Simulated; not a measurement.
**LiCl: single-point calculation**

The run: single-point calculation of LiCl (P6₃mc, 4 atoms in the cell). Method and program: DFT, PBE, plane waves, PAW, no spin polarisation.

The structure derives from a Materials Project entry. The geometry comes from this level: r2SCAN. It belongs to a series of runs on one base structure; here: scf.occupations = fixed.

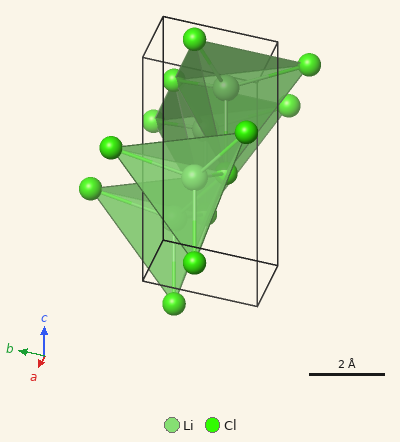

Figure 1. The structure (polyhedral view of the cell of the calculation, repeated 2 × 1 × 1, seen at an oblique angle; polyhedra are completed across the faces of the cell).

### Input file
```yaml
crystal:
  lattice:
    - [3.8937403989, 0.0, 0.0]
    - [-1.9468701994, 3.3720781012, 0.0]
    - [0.0, 0.0, 6.2258774586]
  atoms:
    - { symbol: Li, position: [0.6666666667, 0.3333333333, 0.87807615] }
    - { symbol: Li, position: [0.3333333333, 0.6666666667, 0.37807615] }
    - { symbol: Cl, position: [0.6666666667, 0.3333333333, 0.49692485] }
    - { symbol: Cl, position: [0.3333333333, 0.6666666667, 0.99692485] }
kpoints:
  mp_grid: { grid: [6, 6, 4] }
hamiltonian:
  xc: pbe
scf:
  occupations: { method: fixed }
  n_extra_bands: 5
output:
  forces: true
  stress: true
  eigenvalues: true
```

Hardware: 4 threads of Arm Neoverse N1, 98 GiB of memory available, shared host.

Run as:
```bash
dft run input.yaml --threads 4 --pin off --max-ram 4608MiB --backend cpu --events-out ev --progress --plain --runs-dir out
```

### What the program printed
```
scf.n_extra_bands = 5 over 10 filled bands (N_el = 20.0): the run solves 15 bands
Engine: dft, aarch64-unknown-linux-gnu
Pseudopotentials: kind: paw
Pseudopotential: Li, paw, valence charge 3, recommended cutoff 420 eV (normal), Li.paw
Pseudopotential: Cl, paw, valence charge 7, recommended cutoff 420 eV (normal), Cl.paw
Functional definition: PBE
  parameter kappa = 0.804
  parameter beta = 0.06672455060314922
  exchange = pbe_x(kappa = kappa, mu = beta*pi^2/3)
  correlation = pbe_c(beta = beta)
Crystal: 4 atoms, lattice volume = 81.746 Å³
Basis set: ecut = 420 eV, 1617 PW (Γ), exchange–correlation on 54×54×90 points (8 copies of the dense FFT grid, shifted against one another)
Bands: 15, of which v1, the nominal top of the filled ones, is band 10 counted from 1 (9 counted from 0)
Symmetry: 12 space group operations
Space group: P63mc (ITA 186), of the structure as read, at distance tolerance 4.3e-5 Å
k-points: 21 of 144 (time reversal used)
Non-local potential: Li, projectors of the file, l = 0: 3, l = 1: 2, l = 2: 1
Non-local potential: Cl, projectors of the file, l = 0: 2, l = 1: 2, l = 2: 2
PAW form: soft (Blöchl's): semilocal exchange-correlation on the pseudo side does not see the compensation charge
PAW one-centre angular grid: Li, 110 points (default); XC on 64 Gauss nodes
PAW one-centre angular grid: Cl, 110 points (default); XC on 64 Gauss nodes
Initial density: superposition of atomic densities (neutral atoms: chi_scale 0, normalization atom), corrected by the library's trained network
Initial wavefunctions: pseudopotential atomic-orbital guess
Functional: x = pbe(κ = 0.804, μ = 0.2195149727645171), c = pbe(β = 0.06672455060314922)
SCF iter   1: F=—  HF=-2575.767115 eV  |F-HF|=—  |Δ(HF+E_count)|=         —  Δρ=3.33e-4  dr2=6.19e-5  ethr=1.77e-3  ⟨swp⟩=4.4  Hψ=1489  notcnv=0  defer=58
preconditioner: auto → Resta (q_TF=auto, 2.158 Å⁻¹)  ε∞=2.6  [insulator: Δε(μ)=6.027 eV  Ē_g=13.061 eV  n_scr=22 (ndim 8)  ℏωp=16.4 eV  f_vac=0.046  ε∞_Penn≈2.6]
SCF iter   2: F=—  HF=-2575.766631 eV  |F-HF|=—  |Δ(HF+E_count)|=   4.83e-4  Δρ=2.25e-4  dr2=5.55e-5  ethr=3.10e-7  ⟨swp⟩=2.2  Hψ=734  notcnv=0  defer=62
SCF iter   3: F=—  HF=-2575.766617 eV  |F-HF|=—  |Δ(HF+E_count)|=   1.43e-5  Δρ=1.19e-4  dr2=1.58e-5  ethr=2.77e-7  ⟨swp⟩=2.0  Hψ=442  notcnv=0  defer=62
SCF iter   4: F=—  HF=-2575.766628 eV  |F-HF|=—  |Δ(HF+E_count)|=   1.10e-5  Δρ=5.36e-5  dr2=2.31e-6  ethr=7.90e-8  ⟨swp⟩=2.0  Hψ=505  notcnv=0  defer=62
SCF iter   5: F=—  HF=-2575.766628 eV  |F-HF|=—  |Δ(HF+E_count)|=   2.07e-7  Δρ=2.02e-5  dr2=3.43e-7  ethr=1.15e-8  ⟨swp⟩=2.5  Hψ=411  notcnv=0  defer=62
SCF iter   6: F=-2575.766628 eV  HF=-2575.766628 eV  |F-HF|=1.09e-8  |Δ(HF+E_count)|=   4.91e-8  Δρ=4.34e-6  dr2=1.61e-8  ethr=5.00e-10  ⟨swp⟩=9.3  Hψ=1785  notcnv=0
SCF 1 converged in 6 iterations: F = -2575.766628 eV  dr2 = 1.61e-8
  greatest PAW one-centre occupation: 1.000 electrons in one spin orbital (limit 2), on the Li atom at site 1 (counted from 0), in its partial waves of l = 0
SCF converged after 6 iterations
Free energy (F): -2575.766628 eV
Harris-Foulkes:  -2575.766628 eV  (|F-HF|=1.09e-8)
Internal energy: -2575.766628 eV  (E = F + TS)
E sigma→0 (E₀):  -2575.766628 eV
Fermi energy:    -0.164195 eV
--- Per-component energies (eV) ---
  E_band       = -236.236050
  E_kinetic    = 367.802257
  E_local      = -794.723666  (includes V_loc(G=0)·N_el)
  E_nonlocal   = -9.296429
  E_hartree    = 246.509483
  E_xc         = -237.112563
  E_vxc        = -273.460225  (∫ρ·V_xc dr)
  E_paw        = -1360.996794  (= ΣΔE_a)
  E_vpaw       = -19.574761  (= ΣTr[D̂ρ^β])
  E_aug_tail   = 0.000211  (compensation charges beyond the density's cutoff)
  E_ewald      = -787.949125
  E_smearing   = -0.000000  (= −TS)
  E_closure    = -0.000000  (closes the sum)
  Σ components = -2575.766628   (vs F -2575.766628, Δ=0.00e0)
--- Forces (eV/Å), atoms counted from 1 ---
  atom   1  Li    -0.00000000     0.00000000     0.00109089
  atom   2  Li     0.00000000    -0.00000000     0.00109089
  atom   3  Cl     0.00000000    -0.00000000    -0.00109365
  atom   4  Cl    -0.00000000     0.00000000    -0.00109365
  max |Σ_I F_I| component: 5.52e-6 eV/Å
--- Stress (GPa, compression-positive) ---
        0.685926      -0.000000       0.000000
       -0.000000       0.685926       0.000000
       -0.000000       0.000000       0.691042
  P = ⅓ Tr σ = 0.6876 GPa (6.876 kbar)
--- Band table (eV; the first three rows and the last of 21) ---
  k-point 0: bands = ["-43.0406", "-43.0390", "-12.9609", "-12.6376", "-2.2775", "-0.5810", "-0.5810", "-0.2459", "-0.2459", "-0.1642", "5.8569", "8.0568", "9.7388", "9.7388", "10.2483"]
  k-point 1: bands = ["-43.0404", "-43.0392", "-12.9167", "-12.6884", "-2.0167", "-0.5451", "-0.5336", "-0.5336", "-0.2967", "-0.2967", "6.2814", "7.8508", "9.7491", "9.7491", "10.1170"]
  k-point 2: bands = ["-43.0398", "-43.0398", "-12.8058", "-12.8058", "-1.3361", "-1.3361", "-0.4169", "-0.4169", "-0.4169", "-0.4169", "7.1686", "7.1686", "9.9481", "9.9481", "9.9481"]
  k-point 20: bands = ["-43.0387", "-43.0387", "-12.5989", "-12.5989", "-1.7150", "-1.7150", "-1.6228", "-1.6228", "-0.5900", "-0.5900", "8.5248", "8.5248", "8.7221", "8.7221", "11.5017"]
```

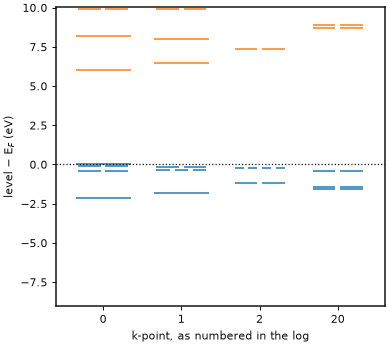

Figure 2. Kohn–Sham levels near the Fermi level (dotted) at the few k-points that the log prints; levels within 0.02 eV of each other stand side by side. Among these points the highest filled and lowest empty levels are 6.02 eV apart, which is the gap on the mesh.

### Key numbers

| quantity | value |
| --- | --- |
| outcome | converged |
| space group (tolerance 0.01 Å) | P6₃mc (186) |
| electrons treated | 20 |
| free energy | −2575.7666 eV |
| Fermi energy | −0.164 eV |
| gap on the k-point mesh | 6.02 eV |
| pressure | 0.69 GPa |
| largest force (length of the vector) | 0.001 eV/Å |
| wall time | 1.4 s (CPU time 4.5 s) |
| peak memory | 0.34 GiB |

Settings chosen away from the usual ones: scf.occupations = fixed.
